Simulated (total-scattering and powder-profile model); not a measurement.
# Which structure has these distances?

The pair distribution function below belongs to silver. It was computed for X-rays, with data up to Q = 27 Å⁻¹. What is the structure, and how long is the edge of its cell?

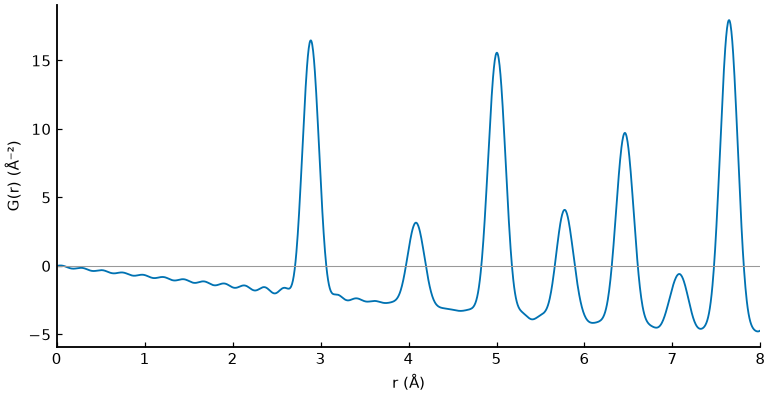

**Solution.** The first three peaks stand at 2.89 Å, 4.08 Å and 5.00 Å, in the ratio 1 : 1.41 : 1.73. That ratio, 1 : √2 : √3, fits a face-centred cubic metal, but a simple cubic one too. The density decides: with 0.0587 atoms/Å³ a face-centred cell of edge √2 r₁ holds 4.0 atoms, as it should, while a simple cubic one of edge r₁ would hold 1.4 in place of one. The edge is a = √2 r₁ = 4.09 Å; the structure of Ag used for the curve has 4.085 Å.
